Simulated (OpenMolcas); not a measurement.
**Multiconfigurational calculation, with input and output: Nd³⁺**

- system: Nd³⁺, among 8 point charges of −1 e at 2.47 Å, cube (Oh), whose field is part of the energies.
- method: state-averaged CASSCF, active space 3 electrons in the shell 4f, basis ANO-RCC-VDZP, DKH2 scalar Hamiltonian, spin-orbit coupling by RASSI with atomic mean-field integrals (OpenMolcas)

## The input
```
&GATEWAY
Coord
1

Nd 0.0 0.0 0.0
Basis=ANO-RCC-VDZP
Group=XYZ
NoMove
AngMom=0.0 0.0 0.0
AMFI
XField
4 Angstrom 0
1.426055 1.426055 1.426055 -1.000000
1.426055 1.426055 -1.426055 -1.000000
1.426055 -1.426055 1.426055 -1.000000
1.426055 -1.426055 -1.426055 -1.000000
&SEWARD
&RASSCF
FileOrb=start.orb
Symmetry=2
Spin=4
nActEl=3 0 0
Inactive=15 12
Ras2=0 7
CIRoot=35 35 1
SDav=35
CIMx=300
Iter=120 100
PrWF=0.3
OrbListing=Nothing
MaxOrb=0
>>> COPY $Project.JobIph JOB001
&RASSCF
FileOrb=start.orb
Symmetry=2
Spin=2
nActEl=3 0 0
Inactive=15 12
Ras2=0 7
CIRoot=112 112 1
SDav=112
CIMx=300
Iter=120 100
PrWF=0.3
OrbListing=Nothing
MaxOrb=0
CIOnly
>>> COPY $Project.JobIph JOB002
&RASSI
NrOfJobIphs=2 35 89
1 2 3 4 5 6 7 8 9 10 11 12 13 14 15 16 17 18 19 20 21 22 23 24 25 26 27
28 29 30 31 32 33 34 35
1 2 3 4 5 6 7 8 9 10 11 12 13 14 15 16 17 18 19 20 21 22 23 24 25 26 27
28 29 30 31 32 33 34 35 36 37 38 39 40 41 42 43 44 45 46 47 48 49 50 51
52 53 54 55 56 57 58 59 60 61 62 63 64 65 66 67 68 69 70 71 72 73 74 75
76 77 78 79 80 81 82 83 84 85 86 87 88 89
IphNames
JOB001
JOB002
EJob
SpinOrbit
DIPRint=1.0
SOCoupling=1000.0
Subsets=2
Property=9
'ANGMOM' 1 'ANGMOM' 2 'ANGMOM' 3 'MLTPL  1' 1 'MLTPL  1' 2 'MLTPL  1' 3
'AMFI' 1 'AMFI' 2 'AMFI' 3
SOProperty=3
'ANGMOM' 1 'ANGMOM' 2 'ANGMOM' 3
```

The file start.orb holds starting orbitals from an earlier step. A driver script formed the levels outside the program, from RASSI's spin-orbit matrix and the active-space energies, averaged over the components of each term or state.

Hardware: 1 CPU thread, shared host.

## The program's output (extracts)
```
--- SEWARD ---
Basis set label: ND.ANO-RCC...7S6P4D2F1G.

      Electronic valence basis set:
      ------------------
      Associated Effective Charge  60.000000 au
      Associated Actual Charge     60.000000 au
      Nuclear Model: Point charge

      Shell  nPrim  nBasis  Cartesian Spherical Contaminant
         s      25       7        X
         p      22       6        X
         d      15       4                 X
         f      11       2                 X
         g       4       1                 X
                  Relativistic Douglas-Kroll-Hess integrals:
                    - DKH order of Hamiltonian: 2
                    - DKH order of Properties : 0
                  Atomic mean-field integrals
--- RASSCF ---
Wave function specifications:
      -----------------------------

      Number of closed shell electrons          54
      Number of electrons in active shells       3
      Max number of holes in RAS1 space          0
      Max nr of electrons in RAS3 space          0
      Number of inactive orbitals               27
      Number of active orbitals                  7
      Number of secondary orbitals              34
      Spin quantum number                      1.5
      State symmetry                             2
Orbital specifications:
      -----------------------

      Symmetry species                           1   2
                                                ag  au
      Frozen orbitals                            0   0
      Inactive orbitals                         15  12
      Active orbitals                            0   7
      RAS1 orbitals                              0   0
      RAS2 orbitals                              0   7
      RAS3 orbitals                              0   0
      Secondary orbitals                        21  13
      Deleted orbitals                           0   0
      Number of basis functions                 36  32
      Number of CSFs                            35
      Number of root(s) required                35
      Iter CI   SX   CI       RASSCF       Energy    max ROT     max BLB   max BLB  Level Ln srch  Step   QN
          iter iter root      energy       change     param      element    value   shift minimum  type update
 Nr of preliminary CI iterations:   1
      Total energies have been shifted. Add                -9000.00 au
        1   1    8    0  -619.72208441    0.00E+00  -8.64E-02   10  23 2 -2.03E-01*  0.23   0.00    SX    NO
        2   1    8    0  -619.80234992   -8.03E-02* -3.83E-02   12  25 1  6.97E-02*  0.50   0.00    SX    NO
        3   1    7    0  -619.81114629   -8.80E-03* -8.33E-03   10  23 1 -1.82E-02*  0.42   0.00    SX    NO
        4   1    7    0  -619.81191166   -7.65E-04* -3.79E-03   14  27 1  6.27E-03*  0.45   0.00    SX    NO
        5   1    7    0  -619.81199456   -8.29E-05* -5.86E-04   11  24 1 -1.94E-03*  0.44   0.81    QN   YES
        6   1    6    0  -619.81200395   -9.39E-06*  1.90E-04   11  21 2  5.42E-04*  0.45   1.14    QN   YES
        7   1    6    0  -619.81200444   -4.94E-07*  6.33E-05   11  21 2  8.34E-05   0.45   1.17    QN   YES
        8   1    5    0  -619.81200447   -2.99E-08*  3.66E-05   12  16 2 -2.85E-05   0.45   1.03    QN   YES
        9   1    5    0  -619.81200447   -2.89E-09  -6.10E-06   11  21 2 -1.12E-05   0.45   1.07    QN   YES
      Convergence after  9 iterations
       10   1    5    0  -619.81200447   -4.84E-10  -6.10E-06   12  22 2 -2.76E-06   0.45   1.07    QN   YES
      Natural orbitals and occupation numbers for root  1
      sym 2:   0.434064   0.202042   0.498588   0.498588   0.498588   0.434064   0.434064
      Natural orbitals and occupation numbers for root  2
      sym 2:   0.664580   0.198898   0.344238   0.560710   0.478977   0.516058   0.236540
      Natural orbitals and occupation numbers for root  3
      sym 2:   0.540151   0.223365   0.636100   0.245158   0.359441   0.486240   0.509546
::    RASSCF root number  1 Total energy:  -9619.87899328
::    RASSCF root number  2 Total energy:  -9619.87889618
::    RASSCF root number  3 Total energy:  -9619.87889618
::    RASSCF root number  4 Total energy:  -9619.87889618
::    RASSCF root number  5 Total energy:  -9619.87882563
::    RASSCF root number  6 Total energy:  -9619.87882563
::    RASSCF root number  7 Total energy:  -9619.87882563
::    RASSCF root number  8 Total energy:  -9619.87879922
::    RASSCF root number  9 Total energy:  -9619.87821206
::    RASSCF root number 10 Total energy:  -9619.87821206
::    RASSCF root number 11 Total energy:  -9619.87821206
::    RASSCF root number 12 Total energy:  -9619.87820375
::    RASSCF root number 13 Total energy:  -9619.87820375
::    RASSCF root number 14 Total energy:  -9619.81259978
::    RASSCF root number 15 Total energy:  -9619.81201718
::    RASSCF root number 16 Total energy:  -9619.81201283
::    RASSCF root number 17 Total energy:  -9619.81201283
::    RASSCF root number 18 Total energy:  -9619.81201283
::    RASSCF root number 19 Total energy:  -9619.81181253
::    RASSCF root number 20 Total energy:  -9619.81181253
::    RASSCF root number 21 Total energy:  -9619.81181253
::    RASSCF root number 22 Total energy:  -9619.77452837
::    RASSCF root number 23 Total energy:  -9619.77436207
::    RASSCF root number 24 Total energy:  -9619.77436207
::    RASSCF root number 25 Total energy:  -9619.77436207
::    RASSCF root number 26 Total energy:  -9619.77425167
::    RASSCF root number 27 Total energy:  -9619.77425167
::    RASSCF root number 28 Total energy:  -9619.77309547
::    RASSCF root number 29 Total energy:  -9619.77309547
::    RASSCF root number 30 Total energy:  -9619.77309547
--- RASSCF ---
Wave function specifications:
      -----------------------------

      Number of closed shell electrons          54
      Number of electrons in active shells       3
      Max number of holes in RAS1 space          0
      Max nr of electrons in RAS3 space          0
      Number of inactive orbitals               27
      Number of active orbitals                  7
      Number of secondary orbitals              34
      Spin quantum number                      0.5
      State symmetry                             2
Orbital specifications:
      -----------------------

      Symmetry species                           1   2
                                                ag  au
      Frozen orbitals                            0   0
      Inactive orbitals                         15  12
      Active orbitals                            0   7
      RAS1 orbitals                              0   0
      RAS2 orbitals                              0   7
      RAS3 orbitals                              0   0
      Secondary orbitals                        21  13
      Deleted orbitals                           0   0
      Number of basis functions                 36  32
      Number of CSFs                           112
      Number of root(s) required               112
      Iter CI   SX   CI       RASSCF       Energy    max ROT     max BLB   max BLB  Level Ln srch  Step   QN
          iter iter root      energy       change     param      element    value   shift minimum  type update
 Nr of preliminary CI iterations:   1
        1   1    0    0 -9619.71126553    0.00E+00   0.00E+00   14  27 2 -7.49E-03*  0.00   0.00    SX    NO
      Natural orbitals and occupation numbers for root  1
      sym 2:   0.419887   0.389803   0.472607   0.431848   0.418659   0.410380   0.456817
      Natural orbitals and occupation numbers for root  2
      sym 2:   0.422770   0.390187   0.411370   0.474770   0.416019   0.454977   0.429906
      Natural orbitals and occupation numbers for root  3
      sym 2:   0.468614   0.389940   0.453496   0.410795   0.442742   0.428111   0.406302
::    RASSCF root number  1 Total energy:  -9619.81326239
::    RASSCF root number  2 Total energy:  -9619.81326239
::    RASSCF root number  3 Total energy:  -9619.81326239
::    RASSCF root number  4 Total energy:  -9619.81319941
::    RASSCF root number  5 Total energy:  -9619.81319941
::    RASSCF root number  6 Total energy:  -9619.81293095
::    RASSCF root number  7 Total energy:  -9619.81293095
::    RASSCF root number  8 Total energy:  -9619.81293095
::    RASSCF root number  9 Total energy:  -9619.81279969
::    RASSCF root number 10 Total energy:  -9619.81279969
::    RASSCF root number 11 Total energy:  -9619.81279969
::    RASSCF root number 12 Total energy:  -9619.79145063
::    RASSCF root number 13 Total energy:  -9619.79145063
::    RASSCF root number 14 Total energy:  -9619.79145063
::    RASSCF root number 15 Total energy:  -9619.79135103
::    RASSCF root number 16 Total energy:  -9619.79135103
::    RASSCF root number 17 Total energy:  -9619.79129881
::    RASSCF root number 18 Total energy:  -9619.79129881
::    RASSCF root number 19 Total energy:  -9619.79129881
::    RASSCF root number 20 Total energy:  -9619.79124017
::    RASSCF root number 21 Total energy:  -9619.78006583
::    RASSCF root number 22 Total energy:  -9619.78006583
::    RASSCF root number 23 Total energy:  -9619.78006583
::    RASSCF root number 24 Total energy:  -9619.77991102
::    RASSCF root number 25 Total energy:  -9619.77991102
::    RASSCF root number 26 Total energy:  -9619.77985143
::    RASSCF root number 27 Total energy:  -9619.77985143
::    RASSCF root number 28 Total energy:  -9619.77985143
::    RASSCF root number 29 Total energy:  -9619.77976894
::    RASSCF root number 30 Total energy:  -9619.77925728
--- RASSI ---
SPIN-FREE ENERGIES:
  (Shifted by EMIN (a.u.) =      -9619.8789932840)

 SF State       Relative EMIN(au)   Rel lowest level(eV)    D:o, cm**(-1)      L_eff

     1             0.0000000000        0.0000000000              0.0000         6.0
     2             0.0000971012        0.0026422583             21.3113         6.0
     3             0.0000971012        0.0026422583             21.3113         6.0
     4             0.0000971012        0.0026422583             21.3113         6.0
     5             0.0001676566        0.0045621684             36.7964         6.0
     6             0.0001676566        0.0045621684             36.7964         6.0
     7             0.0001676566        0.0045621684             36.7964         6.0
     8             0.0001940596        0.0052806294             42.5911         6.0
     9             0.0007812281        0.0212583003            171.4598         6.0
    10             0.0007812281        0.0212583003            171.4598         6.0
    11             0.0007812281        0.0212583003            171.4598         6.0
    12             0.0007895365        0.0214843839            173.2832         6.0
    13             0.0007895365        0.0214843839            173.2832         6.0
    36             0.0657308966        1.7886288154          14426.2643         5.0
    37             0.0657308966        1.7886288154          14426.2643         5.0
    38             0.0657308966        1.7886288154          14426.2643         5.0
    39             0.0657938690        1.7903423828          14440.0852         5.0
    40             0.0657938690        1.7903423828          14440.0852         5.0
    41             0.0660623316        1.7976476203          14499.0059         5.0
    42             0.0660623316        1.7976476203          14499.0059         5.0
    43             0.0660623316        1.7976476203          14499.0059         5.0
    44             0.0661935952        1.8012194869          14527.8149         5.0
    45             0.0661935952        1.8012194869          14527.8149         5.0
    46             0.0661935952        1.8012194869          14527.8149         5.0
    14             0.0663935089        1.8066594154          14571.6909         3.0
    15             0.0669761056        1.8225126778          14699.5561         0.0
    16             0.0669804544        1.8226310151          14700.5105         3.0
    17             0.0669804544        1.8226310151          14700.5105         3.0
    18             0.0669804544        1.8226310151          14700.5105         3.0
    19             0.0671807510        1.8280813641          14744.4706         3.0
    20             0.0671807510        1.8280813641          14744.4706         3.0
    21             0.0671807510        1.8280813641          14744.4706         3.0
    47             0.0875426573        2.3821570607          19213.3924         4.0
    48             0.0875426573        2.3821570607          19213.3924         4.0
    49             0.0875426573        2.3821570607          19213.3924         4.0
    50             0.0876422587        2.3848673525          19235.2524         4.0
    51             0.0876422587        2.3848673525          19235.2524         4.0
    52             0.0876944729        2.3862881725          19246.7121         4.0
    53             0.0876944729        2.3862881725          19246.7121         4.0
    54             0.0876944729        2.3862881725          19246.7121         4.0
Eigenvalues of complex Hamiltonian:
   -----------------------------------
  (Shifted by EMIN (a.u.) =      -9619.8789932840)

 SO State       Relative EMIN(au)   Rel lowest level(eV)    D:o, cm**(-1)     J-value

     1            -0.0168538868        0.0000000000              0.0000         3.5
     2            -0.0168538868        0.0000000000              0.0000         3.7
     3            -0.0168538868        0.0000000000              0.0000         3.7
     4            -0.0168538868        0.0000000000              0.0000         3.4
     5            -0.0166227609        0.0062892571             50.7263         3.2
     6            -0.0166227609        0.0062892571             50.7263         3.2
     7            -0.0166227609        0.0062892570             50.7263         3.9
     8            -0.0166227609        0.0062892570             50.7263         3.9
     9            -0.0162334991        0.0168816101            136.1594         3.6
    10            -0.0162334991        0.0168816101            136.1594         3.6
    11            -0.0077488820        0.2477598034           1998.3176         4.4
    12            -0.0077488820        0.2477598034           1998.3176         4.4
    13            -0.0076793241        0.2496525709           2013.5838         4.2
    14            -0.0076793241        0.2496525709           2013.5838         4.2
    15            -0.0076793241        0.2496525709           2013.5838         4.6
    16            -0.0076793241        0.2496525709           2013.5838         4.6
    17            -0.0075152047        0.2541184862           2049.6038         4.4
    18            -0.0075152047        0.2541184862           2049.6038         4.4
    19            -0.0073532395        0.2585257841           2085.1511         3.8
    20            -0.0073532395        0.2585257840           2085.1511         4.9
    21            -0.0073532395        0.2585257841           2085.1511         3.8
    22            -0.0073532395        0.2585257840           2085.1511         4.9
    23             0.0020454537        0.5142772552           4147.9258         5.2
    24             0.0020454537        0.5142772552           4147.9258         5.2
    25             0.0021103954        0.5160444097           4162.1789         5.3
    26             0.0021103954        0.5160444097           4162.1789         5.3
    27             0.0021103954        0.5160444097           4162.1789         5.1
    28             0.0021103954        0.5160444097           4162.1789         5.1
    29             0.0021922292        0.5182712204           4180.1393         5.2
    30             0.0021922292        0.5182712204           4180.1393         5.2
    31             0.0024277952        0.5246812967           4231.8401         5.2
    32             0.0024277952        0.5246812967           4231.8401         5.2
    33             0.0024907668        0.5263948410           4245.6607         5.9
    34             0.0024907668        0.5263948411           4245.6607         4.5
    35             0.0024907668        0.5263948410           4245.6607         5.9
    36             0.0024907668        0.5263948411           4245.6607         4.5
    37             0.0123162520        0.7937599156           6402.1055         6.2
    38             0.0123162520        0.7937599155           6402.1055         5.9
    39             0.0123162520        0.7937599155           6402.1055         5.8
    40             0.0123162520        0.7937599155           6402.1055         6.3
    41             0.0123833067        0.7955845662           6416.8223         6.2
Weights of the five most important spin-orbit-free states for each spin-orbit state.

 SO State  Total energy (au)           Spin-free states, spin, and weights
 -------------------------------------------------------------------------------------------------------
    1        -0.016854       1 1.5  0.1925    2 1.5  0.1558    4 1.5  0.1420    3 1.5  0.1384    6 1.5  0.0925
    2        -0.016854       1 1.5  0.1925    4 1.5  0.1741    3 1.5  0.1588    2 1.5  0.1032    7 1.5  0.0968
    3        -0.016854       1 1.5  0.1925    3 1.5  0.1607    2 1.5  0.1377    4 1.5  0.1377    7 1.5  0.0964
    4        -0.016854       1 1.5  0.1925    2 1.5  0.1848    4 1.5  0.1277    3 1.5  0.1236    6 1.5  0.0933
    5        -0.016623       8 1.5  0.1790    6 1.5  0.1207    7 1.5  0.1166    5 1.5  0.0809    9 1.5  0.0809
    6        -0.016623       8 1.5  0.1790    7 1.5  0.1318    6 1.5  0.1132    9 1.5  0.0797    5 1.5  0.0732
    7        -0.016623       8 1.5  0.1790    5 1.5  0.1390    6 1.5  0.0989    7 1.5  0.0803   11 1.5  0.0749
    8        -0.016623       8 1.5  0.1790    5 1.5  0.1312    7 1.5  0.0955    6 1.5  0.0915   11 1.5  0.0755
    9        -0.016233      12 1.5  0.2050   13 1.5  0.2050    9 1.5  0.1885   10 1.5  0.1885   11 1.5  0.1885
   10        -0.016233      12 1.5  0.2050   13 1.5  0.2050    9 1.5  0.1885   11 1.5  0.1885   10 1.5  0.1885
   11        -0.007749       5 1.5  0.1625    7 1.5  0.1625    6 1.5  0.1625    2 1.5  0.1424    3 1.5  0.1424
   12        -0.007749       7 1.5  0.1625    5 1.5  0.1625    6 1.5  0.1625    3 1.5  0.1424    2 1.5  0.1424
```

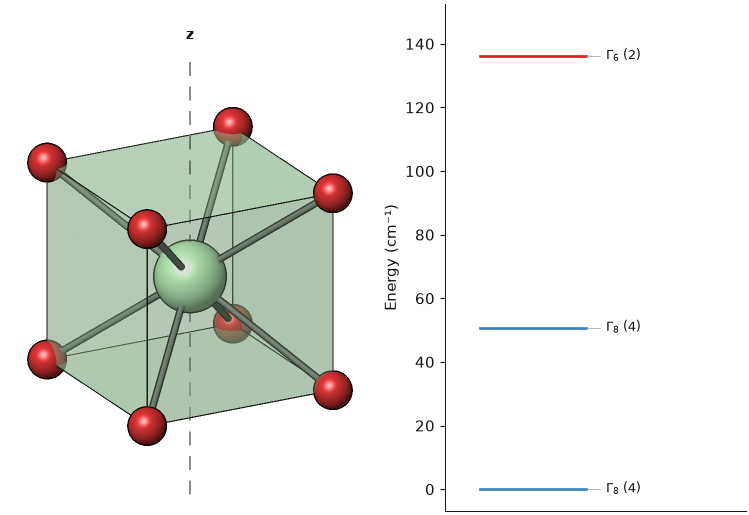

Nd³⁺ (4f³) among 8 point charges of −1 e at 2.47 Å, arranged as: cube (Oh), with its levels. Labels give the representation in O, Td, D4 or D3 as the site allows (double group for half-integer spin) where it could be assigned and, in brackets, the degeneracy; spin-free states, where drawn, share the zero of the spin-orbit levels. The ground level is Γ₈, 4-fold degenerate, 98 % from states of spin multiplicity 4 (of the 112 states of multiplicity 2, 89 enter the spin-orbit step), effective J = 4.50, with |mJ| = 5/2 the largest share (46 %). The next level lies at 51 cm⁻¹ (Γ₈). The lowest J multiplet spreads over 136 cm⁻¹.

## Key numbers

- outcome: converged
- energy of the lowest spin-free term: −9619.87899 hartree
- energy of the lowest spin-orbit level: −9619.89585 hartree
- largest spread among components of a term: 0.1 cm⁻¹
- wall time: 28 s

## Remarks

Without dynamic correlation the splittings between terms come out too large, often by 20 to 50 %. To bear in mind: high states of lower spin left out of the spin-orbit mixing; point charges have no covalency; spin-free states above about 49,000 cm⁻¹ are left out of the spin-orbit step.
